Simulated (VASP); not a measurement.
# Gap of SnS, level by level, part 5 of 5

Aim: compute the gap of SnS from the cheapest level upwards and hold each value against experiment. LASPH is on for some levels and off for others; the table marks which. The start is a cell from a database of measured crystal structures.

VASP 6.6.1, plane waves and PAW; the level of theory is named at each step.

So far, least gap on mesh and path (eV): step 2 (bands, level LDA, k 2×4×3) 0.720; step 5 (bands, level TB-mBJ, k 2×4×3) 1.09; step 6 (bands, level AM05, k 2×4×3) 0.740; step 8 (bands, level HSE06, k 2×4×3) 1.22; step 9 (bands, level B3LYP, k 2×4×3) 1.75.

### Step 11. Bands with PBE + SOC

This step: PBE, spin-orbit coupling; plane waves and PAW (Sn_d, S) (VASP 6.6.1).

Spin-orbit coupling needs spinors and the noncollinear program, where each band holds one electron.

File INCAR:

```
SYSTEM = SnS
PREC = Accurate
ENCUT = 400
EDIFF = 1E-06
NELM = 100
ISMEAR = 0
SIGMA = 0.02
LREAL = .FALSE.
ALGO = Normal
GGA = PE
LNONCOLLINEAR = .TRUE.
MAGMOM = 0 0 0 0 0 0 0 0 0 0 0 0 0 0 0 0 0 0 0 0 0 0 0 0
NBANDS = 98
GGA_COMPAT = .FALSE.
LASPH = .TRUE.
LSORBIT = .TRUE.
LORBIT = 11
LWAVE = .FALSE.
LCHARG = .FALSE.
KPAR = 4
NCORE = 2
```

File POSCAR:

```
SnS
1.0
   11.2000000000      0.0000000000      0.0000000000
    0.0000000000      3.9870000000      0.0000000000
    0.0000000000      0.0000000000      4.3340000000
Sn S
4 4
Direct
    0.1194000000      0.2500000000      0.1198000000
    0.3806000000      0.7500000000      0.6198000000
    0.6194000000      0.2500000000      0.3802000000
    0.8806000000      0.7500000000      0.8802000000
    0.8508000000      0.2500000000      0.4793000000
    0.6492000000      0.7500000000      0.9793000000
    0.3508000000      0.2500000000      0.0207000000
    0.1492000000      0.7500000000      0.5207000000
```

File KPOINTS:

```
Automatic mesh
0
Gamma
2 5 4
0 0 0
```

File KPOINTS_OPT:

```
Line mode
12
Line-mode
Reciprocal
  0.00000000   0.00000000   0.00000000 GAMMA
  0.00000000   0.50000000   0.00000000 X

  0.00000000   0.50000000   0.00000000 X
  0.00000000   0.50000000   0.50000000 S

  0.00000000   0.50000000   0.50000000 S
  0.00000000   0.00000000   0.50000000 Y

  0.00000000   0.00000000   0.50000000 Y
  0.00000000   0.00000000   0.00000000 GAMMA

  0.00000000   0.00000000   0.00000000 GAMMA
  0.50000000   0.00000000   0.00000000 Z

  0.50000000   0.00000000   0.00000000 Z
  0.50000000   0.50000000   0.00000000 U

  0.50000000   0.50000000   0.00000000 U
  0.50000000   0.50000000   0.50000000 R

  0.50000000   0.50000000   0.50000000 R
  0.50000000   0.00000000   0.50000000 T

  0.50000000   0.00000000   0.50000000 T
  0.50000000   0.00000000   0.00000000 Z

  0.00000000   0.00000000   0.50000000 Y
  0.50000000   0.00000000   0.50000000 T

  0.50000000   0.50000000   0.00000000 U
  0.00000000   0.50000000   0.00000000 X

  0.00000000   0.50000000   0.50000000 S
  0.50000000   0.50000000   0.50000000 R
```

PAW data sets: Sn_d and S (PBE family, release 64).

Run with:

```
mpirun -np 8 vasp_ncl
```

Numbers of over 12 decimals in the logs are rounded to 6 here.

Output:

```text
[banner, memory and clock lines left out]
running    8 mpi-ranks, on    1 nodes
[...]
LDA part: xc-table for (Slater+PW92), standard interpolation
 POSCAR, INCAR and KPOINTS ok, starting setup
[...]
entering main loop
       N       E                     dE             d eps       ncg     rms          rms(c)
DAV:   1     0.942275040605E+03    0.94228E+03   -0.30208E+04  3800   0.188E+03
DAV:   2     0.157481926838E+03   -0.78479E+03   -0.76004E+03  3536   0.580E+02
DAV:   3    -0.187874878166E+02   -0.17627E+03   -0.16675E+03  4062   0.219E+02
DAV:   4    -0.360948106293E+02   -0.17307E+02   -0.16905E+02  4192   0.688E+01
[...]
DAV:  13    -0.355649365487E+02    0.98836E-06   -0.14400E-05  3812   0.136E-02    0.134E-02
DAV:  14    -0.355649378969E+02   -0.13482E-05   -0.47459E-06  3504   0.127E-02    0.820E-03
DAV:  15    -0.355649380241E+02   -0.12724E-06   -0.67709E-07  2332   0.556E-03
   1 F= -.35564938E+02 E0= -.35564938E+02  d E =-.718392E-15  mag=     0.0000    -0.0000     0.0000
 Start KPOINTS_OPT (optional k-point list driver)
k-point batch [1-18\144]
       N       E                     dE             ncg
DAV:   1     0.746255051176E+04   -0.13393E+05     3760
DAV:   2    -0.673551140363E+04   -0.14198E+05     3528
DAV:   3    -0.984334936547E+04   -0.31078E+04     3952
DAV:   4    -0.101703911221E+05   -0.32704E+03     4208
[...]
DAV:   8    -0.101849984928E+05   -0.51649E-03     5276
DAV:   9    -0.101849985010E+05   -0.82619E-05     3544
DAV:  10    -0.101849985016E+05   -0.57608E-06     2648
[...]
k-point batch [127-144\144]
       N       E                     dE             ncg
DAV:   1     0.722517435616E+04   -0.31537E+05     3794
DAV:   2    -0.703972139021E+04   -0.14265E+05     3552
DAV:   3    -0.101287354266E+05   -0.30890E+04     4058
DAV:   4    -0.104203574833E+05   -0.29162E+03     4176
[...]
DAV:   8    -0.104329608791E+05   -0.52052E-03     5152
DAV:   9    -0.104329608896E+05   -0.10481E-04     3616
DAV:  10    -0.104329608900E+05   -0.44303E-06     2544
```

Run time: 4.4 min. Hardware: 8 MPI ranks of AMD EPYC 9R45, shared host; peak memory 4.3 GiB.

OUTCAR, selected parts (step 11):

```text
  Total        2.9657437      2.6941495      2.3745017      0.0000000      0.0000000      0.0000000
  in kB       24.5522352     22.3038124     19.6575732      0.0000000      0.0000000      0.0000000
  external PRESSURE =      22.1712070 kB  Pullay stress =       0.0000000 kB

 POSITION                                       TOTAL-FORCE (eV/Angst)
 -----------------------------------------------------------------------------------
      1.33728      0.99675      0.51921        -0.087343      0.000000     -0.074638
      4.26272      2.99025      2.68621         0.087343      0.000000     -0.074638
      6.93728      0.99675      1.64779        -0.087343      0.000000      0.074638
      9.86272      2.99025      3.81479         0.087343      0.000000      0.074638
      9.52896      0.99675      2.07729         0.085562      0.000000     -0.067574
      7.27104      2.99025      4.24429        -0.085562     -0.000000     -0.067574
      3.92896      0.99675      0.08971         0.085562      0.000000      0.067574
      1.67104      2.99025      2.25671        -0.085562     -0.000000      0.067574
 -----------------------------------------------------------------------------------
    total drift:                                0.000000     -0.000000     -0.000000

  FREE ENERGIE OF THE ION-ELECTRON SYSTEM (eV)
  ---------------------------------------------------
  free  energy   TOTEN  =       -35.5649380241 eV

  energy  without entropy=      -35.5649380241  energy(sigma->0) =      -35.56493802

 magnetization (x)
# of ion       s       p       d       tot
------------------------------------------
    1        0.000   0.000   0.000   0.000
    2        0.000   0.000   0.000   0.000
    3        0.000   0.000   0.000   0.000
    4        0.000   0.000   0.000   0.000
    5        0.000   0.000   0.000   0.000
    6        0.000   0.000   0.000   0.000
    7        0.000   0.000   0.000   0.000
    8        0.000   0.000   0.000   0.000
--------------------------------------------------
tot          0.000   0.000   0.000   0.000

 magnetization (y)
# of ion       s       p       d       tot
------------------------------------------
    1        0.000  -0.000   0.000   0.000
    2       -0.000   0.000  -0.000  -0.000
    3       -0.000   0.000  -0.000  -0.000
    4        0.000  -0.000   0.000   0.000
    5       -0.000  -0.000   0.000  -0.000
    6        0.000   0.000   0.000   0.000
    7        0.000   0.000   0.000   0.000
    8       -0.000  -0.000   0.000  -0.000
--------------------------------------------------
tot          0.000   0.000   0.000   0.000

 magnetization (z)
# of ion       s       p       d       tot
------------------------------------------
    1        0.000   0.000   0.000   0.000
    2        0.000   0.000   0.000   0.000
    3        0.000   0.000   0.000   0.000
    4        0.000   0.000   0.000   0.000
    5        0.000   0.000   0.000   0.000
    6        0.000   0.000   0.000   0.000
    7        0.000   0.000   0.000   0.000
    8        0.000   0.000   0.000   0.000
--------------------------------------------------
tot          0.000   0.000   0.000   0.000

[... 1 part as in an earlier step ...]

[... 2 further parts left out ...]
[key lines of the parts left out:]
E-fermi :   6.2686
```

LASPH is switched on together with spin-orbit coupling, so the change from the scalar run holds both.

Electronic bands along the path, in eV, zero at the valence-band top; v1 is the highest filled band, c1 the lowest empty one:

```
    point     v4     v3     v2     v1    c1    c2    c3    c4
        Γ  -0.82  -0.82  -0.55  -0.55  0.90  0.90  2.90  2.90
        X  -0.93  -0.93  -0.93  -0.93  1.23  1.23  1.23  1.23
        S  -1.48  -1.48  -1.48  -1.48  2.75  2.75  2.75  2.75
        Y  -0.11  -0.11  -0.11  -0.11  1.44  1.44  1.44  1.44
        Γ  -0.82  -0.82  -0.55  -0.55  0.90  0.90  2.90  2.90
        Z  -0.64  -0.64  -0.64  -0.64  2.60  2.60  2.60  2.60
        U  -1.09  -1.09  -1.09  -1.09  1.58  1.58  1.58  1.58
        R  -1.66  -1.66  -1.66  -1.66  2.57  2.57  2.57  2.57
        T  -0.06  -0.06  -0.06  -0.06  1.40  1.40  1.40  1.40
        Z  -0.64  -0.64  -0.64  -0.64  2.60  2.60  2.60  2.60
jump to Y  -0.11  -0.11  -0.11  -0.11  1.44  1.44  1.44  1.44
        T  -0.06  -0.06  -0.06  -0.06  1.40  1.40  1.40  1.40
jump to U  -1.09  -1.09  -1.09  -1.09  1.58  1.58  1.58  1.58
        X  -0.93  -0.93  -0.93  -0.93  1.23  1.23  1.23  1.23
jump to S  -1.48  -1.48  -1.48  -1.48  2.75  2.75  2.75  2.75
        R  -1.66  -1.66  -1.66  -1.66  2.57  2.57  2.57  2.57
```

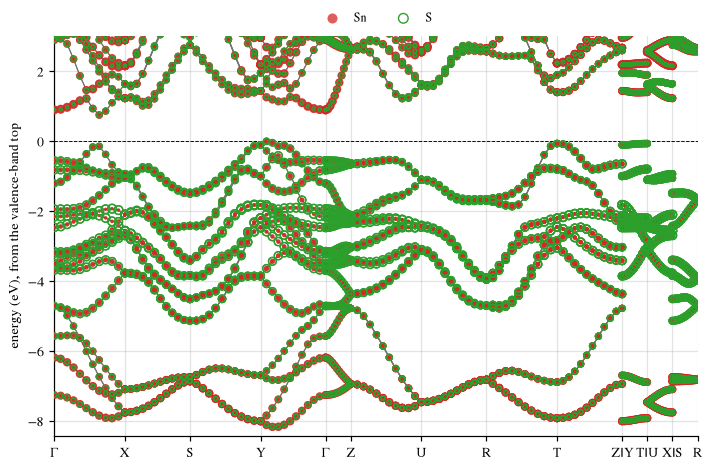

Electronic bands along the path; dots are coloured as in the legend, and their area grows with the weight.

The gap is 0.75 eV, indirect. Against PBE that is -0.01 eV, on another mesh; this run took 4.0 times the core time. The gap lies -0.34 eV from the measured 1.09 eV.

### Step 12. Bands with TB-mBJ + SOC

This step: TB-mBJ, spin-orbit coupling; plane waves and PAW (Sn_d, S) (VASP 6.6.1).

INCAR, as its differences from that of step 11:

```diff
@@ -4,3 +4,3 @@
 EDIFF = 1E-06
-NELM = 100
+NELM = 150
 ISMEAR = 0
@@ -9,3 +9,4 @@
 ALGO = Normal
-GGA = PE
+METAGGA = MBJ
+LASPH = .TRUE.
 LNONCOLLINEAR = .TRUE.
@@ -14,3 +15,2 @@
 GGA_COMPAT = .FALSE.
-LASPH = .TRUE.
 LSORBIT = .TRUE.
```

POSCAR is that of step 11.

KPOINTS is that of step 11.

KPOINTS_OPT is that of step 11.

Run with:

```
mpirun -np 8 vasp_ncl
```

Output:

```text
[banner, memory and clock lines left out]
running    8 mpi-ranks, on    1 nodes
[...]
[... a notice as in an earlier step ...]

 LDA part: xc-table for (None), standard interpolation
 POSCAR, INCAR and KPOINTS ok, starting setup
[...]
entering main loop
       N       E                     dE             d eps       ncg     rms          rms(c)
DAV:   1     0.224742527406E+04    0.22474E+04   -0.29815E+04  3704   0.184E+03
DAV:   2     0.148545541319E+04   -0.76197E+03   -0.73890E+03  3528   0.558E+02
DAV:   3     0.131460685046E+04   -0.17085E+03   -0.16158E+03  4016   0.215E+02
DAV:   4     0.129722861343E+04   -0.17378E+02   -0.16934E+02  4232   0.679E+01
[...]
DAV:  34     0.130251359320E+04    0.56803E-04   -0.32825E-09  1878   0.483E-04    0.551E-04
DAV:  35     0.130251366713E+04    0.73929E-04   -0.24449E-09  1878   0.277E-04    0.219E-04
DAV:  36     0.130251366788E+04    0.74979E-06   -0.11948E-09  1878   0.235E-04
   1 F= 0.13025137E+04 E0= 0.13025137E+04  d E =-.501062E-23  mag=    -0.0000     0.0000     0.0000
 Start KPOINTS_OPT (optional k-point list driver)
k-point batch [1-18\144]
       N       E                     dE             ncg
DAV:   1     0.720128511130E+04   -0.13655E+05     3768
DAV:   2    -0.718173199740E+04   -0.14383E+05     3528
DAV:   3    -0.103254015144E+05   -0.31437E+04     3986
DAV:   4    -0.106266073106E+05   -0.30121E+03     4168
[...]
DAV:   9    -0.106403330531E+05   -0.40494E-04     5118
DAV:  10    -0.106403330549E+05   -0.18267E-05     2848
DAV:  11    -0.106403330553E+05   -0.36252E-06     2340
[...]
k-point batch [127-144\144]
       N       E                     dE             ncg
DAV:   1     0.697635067740E+04   -0.31786E+05     3800
DAV:   2    -0.746736787540E+04   -0.14444E+05     3552
DAV:   3    -0.105777497189E+05   -0.31104E+04     4036
DAV:   4    -0.108562685563E+05   -0.27852E+03     4128
[...]
DAV:   9    -0.108695817827E+05   -0.46247E-04     5216
DAV:  10    -0.108695817848E+05   -0.20988E-05     2832
DAV:  11    -0.108695817851E+05   -0.34424E-06     2432
```

The job ended after 7.2 min (8 MPI ranks; peak memory 4.7 GiB).

Parts of OUTCAR (step 12):

```text
  Total     -354.0699255   -350.8849484   -350.7672374      0.0000000      0.0000000      0.0000000
  in kB    -2931.2067810  -2904.8395982  -2903.8651146      0.0000000      0.0000000      0.0000000
  external PRESSURE =   -2913.3038313 kB  Pullay stress =       0.0000000 kB

 POSITION                                       TOTAL-FORCE (eV/Angst)
 -----------------------------------------------------------------------------------
      1.33728      0.99675      0.51921        -2.609224      0.000000     -1.990402
      4.26272      2.99025      2.68621         2.609224     -0.000000     -1.990402
      6.93728      0.99675      1.64779        -2.609224      0.000000      1.990402
      9.86272      2.99025      3.81479         2.609224      0.000000      1.990402
      9.52896      0.99675      2.07729        -0.155231      0.000000      0.165250
      7.27104      2.99025      4.24429         0.155231     -0.000000      0.165250
      3.92896      0.99675      0.08971        -0.155231      0.000000     -0.165250
      1.67104      2.99025      2.25671         0.155231      0.000000     -0.165250
 -----------------------------------------------------------------------------------
    total drift:                                0.000000     -0.000000     -0.000000

  FREE ENERGIE OF THE ION-ELECTRON SYSTEM (eV)
  ---------------------------------------------------
  free  energy   TOTEN  =      1302.5136678818 eV

  energy  without entropy=     1302.5136678818  energy(sigma->0) =     1302.51366788

 magnetization (y)
# of ion       s       p       d       tot
------------------------------------------
    1        0.000   0.000   0.000   0.000
    2       -0.000  -0.000  -0.000  -0.000
    3       -0.000  -0.000  -0.000  -0.000
    4        0.000   0.000   0.000   0.000
    5        0.000  -0.000   0.000  -0.000
    6       -0.000   0.000   0.000   0.000
    7       -0.000   0.000   0.000   0.000
    8        0.000  -0.000   0.000  -0.000
--------------------------------------------------
tot          0.000   0.000   0.000   0.000

[... 4 parts as in an earlier step ...]

[... 1 further part left out ...]
[key lines of the parts left out:]
E-fermi :   6.4338
```

Electronic bands along the path, in eV, zero at the valence-band top; v1 is the highest filled band, c1 the lowest empty one:

```
    point     v4     v3     v2     v1    c1    c2    c3    c4
        Γ  -1.03  -1.03  -0.71  -0.71  1.21  1.21  3.25  3.25
        X  -1.02  -1.02  -1.02  -1.02  1.55  1.55  1.55  1.55
        S  -1.64  -1.64  -1.64  -1.64  2.97  2.97  2.97  2.97
        Y  -0.07  -0.07  -0.07  -0.07  1.75  1.75  1.75  1.75
        Γ  -1.03  -1.03  -0.71  -0.71  1.21  1.21  3.25  3.25
        Z  -0.81  -0.81  -0.81  -0.81  2.81  2.81  2.81  2.81
        U  -1.13  -1.13  -1.13  -1.13  1.85  1.85  1.85  1.85
        R  -1.85  -1.85  -1.85  -1.85  2.82  2.82  2.82  2.82
        T  -0.07  -0.07  -0.07  -0.07  1.72  1.72  1.72  1.72
        Z  -0.81  -0.81  -0.81  -0.81  2.81  2.81  2.81  2.81
jump to Y  -0.07  -0.07  -0.07  -0.07  1.75  1.75  1.75  1.75
        T  -0.07  -0.07  -0.07  -0.07  1.72  1.72  1.72  1.72
jump to U  -1.13  -1.13  -1.13  -1.13  1.85  1.85  1.85  1.85
        X  -1.02  -1.02  -1.02  -1.02  1.55  1.55  1.55  1.55
jump to S  -1.64  -1.64  -1.64  -1.64  2.97  2.97  2.97  2.97
        R  -1.85  -1.85  -1.85  -1.85  2.82  2.82  2.82  2.82
```

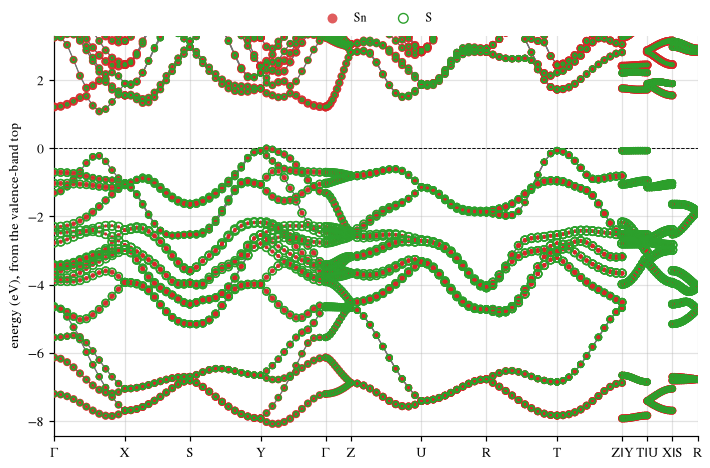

Electronic bands along the path; dots are coloured as in the legend, and their area grows with the weight.

The gap is 1.08 eV, indirect. Against TB-mBJ that is -0.01 eV, on another mesh; this run took 3.5 times the core time. The gap lies -0.01 eV from the measured 1.09 eV.

### Step 13. The ladder as a table

This step: ladder of functionals on one cell; plane waves and PAW (VASP 6.6.1).

No new run; the numbers come from the runs before.

A gap of 0 means none; cost is the wall time of each run, as given at its step, times its ranks, without the set-up around it; LASPH differs between rows, which moves results and costs too. Results by level, by row:

```
       level  gap (eV)  least direct gap (eV)  pressure (GPa)  cost (core minutes)  LASPH
         LDA      0.72                  0.852           -2.29                 9.33    off
      PBEsol     0.708                  0.845            -0.9                 9.47    off
         PBE     0.766                  0.913            2.17                 8.93    off
      TB-mBJ     1.094                  1.315               -                 16.1     on
        AM05      0.74                  0.879            -0.5                  9.6    off
       HSE06     1.219                  1.382               -                  336     on
       B3LYP     1.747                  1.949               -                  345     on
   PBE + SOC     0.753                  0.897            2.22                 35.5     on
TB-mBJ + SOC      1.08                  1.301               -                 57.2     on
```

### Step 14. Summary of results

| Item | Value |
| --- | --- |
| gap, LDA | 0.720 eV |
| gap, PBEsol | 0.708 eV |
| gap, PBE | 0.766 eV |
| gap, TB-mBJ | 1.09 eV |
| gap, AM05 | 0.740 eV |
| gap, HSE06 | 1.22 eV |
| gap, B3LYP | 1.75 eV |
| gap, PBE + SOC | 0.753 eV |
| gap, TB-mBJ + SOC | 1.08 eV |

In words: For SnS, without spin-orbit coupling, the functional decides between a gap of 0.708 eV (PBEsol) and 1.75 eV (B3LYP), while across these levels the cost spans a factor of 39. The cheapest level with spin-orbit coupling whose gap lies within 0.15 eV of experiment (a bound picked here) is TB-mBJ + SOC, at 57 core minutes. HSE06 moves the gap by +0.45 eV from PBE, at about 38 times the core time, though on fewer points of the path. Spin-orbit coupling changes the PBE gap by -0.01 eV (the two runs use different meshes). Adding the spin-orbit shift of PBE (-0.01 eV) to levels run without it gives estimates of 1.21 eV for HSE06 and 1.73 eV for B3LYP; the shift need not carry over unchanged. TB-mBJ lands -0.12 eV from HSE06 at 4.8 % of its cost. All levels use one geometry, and one mesh but for spin-orbit runs, kept coarse to afford the hybrids, so no gap here is fully converged. Costs come from a shared host, and the hybrids use PRECFOCK = Fast. Not obtained: the dielectric constant with PBE, because the run hit its time limit. These are single-particle gaps of a static lattice, without excitons or temperature. LASPH is on for some levels and off for others, so differences between them are not the functional's alone. The spin-orbit shifts include the switch to LASPH.

Calculation against experiment:

| quantity | measured | PBE + spin-orbit | TB-mBJ + spin-orbit | HSE06 plus the spin-orbit shift of PBE | B3LYP plus the spin-orbit shift of PBE |
| --- | --- | --- | --- | --- | --- |
| band gap (least gap) (eV) | 1.09 | 0.75 (-0.34 eV) | 1.08 (-0.01 eV) | 1.21 (+0.12 eV) | 1.73 (+0.64 eV) |

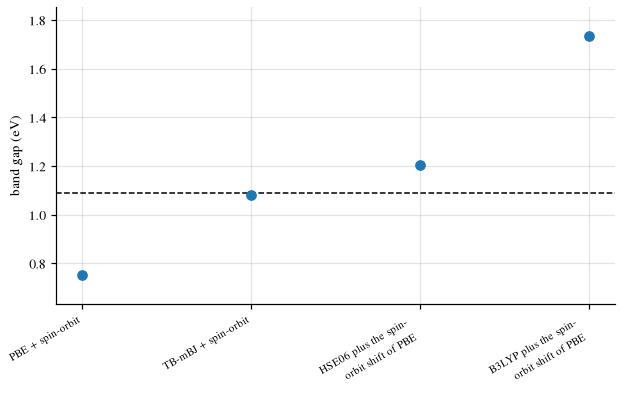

The band gap by level; the dashed line is the measured value.

Measured values from arxiv:2409.17412 (2024).

Verdict: For the band gap, of the levels listed nearest comes TB-mBJ + spin-orbit (-0.01 eV, good agreement) and farthest B3LYP plus the spin-orbit shift of PBE (+0.64 eV, a clear miss). An optical gap can lie under the band gap by the exciton's binding. Zero-point and thermal motion shift the measured gap. No cell relaxation is part of this session.

[Lines on the potential files, build, host, timing and source positions are cut from VASP's logs without a mark.]

[Logs are printed without paths, hosts, clocks, repeated set-up lines and the standing remarks that a program may print on its own settings, such as how far it seeks lower states.]

[Hosts, paths, dates, database ids (printed as entryN), source tags and the programs' standing remarks are cut or masked in the printed files.]

[A measured line is paired with the nearest computed mode of its activity, which favours agreement.]

[In band tables of VASP the shares of atoms and orbitals are scaled to a sum of 1 inside the atoms' spheres.]
